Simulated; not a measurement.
# AlAs (F-43m): birefringence under uniaxial strain

Cubic AlAs (F-43m) is strained along the cube axis z = [001] with x and y held fixed, and the static electronic response is computed along x and z.

The structure is cubic, space group F-43m (No. 216). Conventional cell: a = 5.661 Å, b = 5.661 Å, c = 5.661 Å, α = 90.00°, β = 90.00°, γ = 90.00°. As on site c is surrounded by 4 Al at 2.45 Å. Al on site a has 4 As at 2.45 Å as nearest neighbours.

Method: PBE, independent particles, k-mesh 8×8×8 with interpolation inside its cells, Gaussian parameter 0.1 eV.

Launch of the response step: `dft run input.yaml --threads 4 --pin off --max-ram 8192MiB --backend cpu --events-out ev --progress --plain --runs-dir out`. The series took 49 s in all, on 4 threads of Arm Neoverse V1, on a shared host.

```
strain along z (%)  ε∞ along x  ε∞ along z  ε_z − ε_x
              -2.0      9.8286      9.6784    -0.1502
              -1.0      9.8454      9.7697    -0.0757
              +0.0      9.8699      9.8699    +0.0000
              +1.0      9.9030      9.9803    +0.0773
              +2.0           ?           ?          ?
              +3.0      9.9963     10.2307    +0.2344
```

To first order the splitting is linear in the strain, ε_z − ε_x = −ε² (p₁₁ − p₁₂) · strain.

Working, on the rows shown:

| x = strain | y = ε_z − ε_x |
| --- | --- |
| -0.02 | -0.1502 |
| -0.01 | -0.0757 |
| 0 | 0 |
| 0.01 | 0.0773 |
| 0.03 | 0.2344 |

Means: x̄ = 0.002, ȳ = 0.01716. Σ(x − x̄)(y − ȳ) = 0.01139, Σ(x − x̄)² = 0.00148. Slope = 0.01139 / 0.00148 = 7.699; intercept = ȳ − slope · x̄ = 0.0017622. The line misses the rows shown by at most 0.002.

**Question.** What does the fit predict for the withheld row, and how well does it do?

**Answer.** At x = 0.02 the line gives y = 0.15574. The run gave +0.1556, so the interpolation is off by 0.00014, 0.0 % of the range in the table.

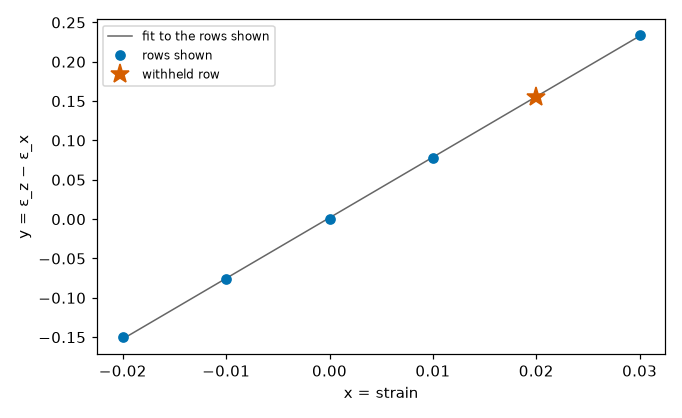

Between the rows on either side of x = 0 the slope is (0.0773 − -0.0757) / (0.01 − (-0.01)) = 7.65. So p₁₁ − p₁₂ = −7.65 / 9.87² = -0.079, and 1 % of strain gives n_z − n_x = +0.0122. These are long-wavelength values at fixed fractional positions; over small gaps they hang strongly on the gap. Excitons are left out and so are local fields; PBE gaps are as a rule too small. Spin-orbit coupling is left out.

[Logs are printed without paths, hosts, clocks, repeated set-up lines and the standing remarks that a program may print on its own settings, such as how far it seeks lower states.]
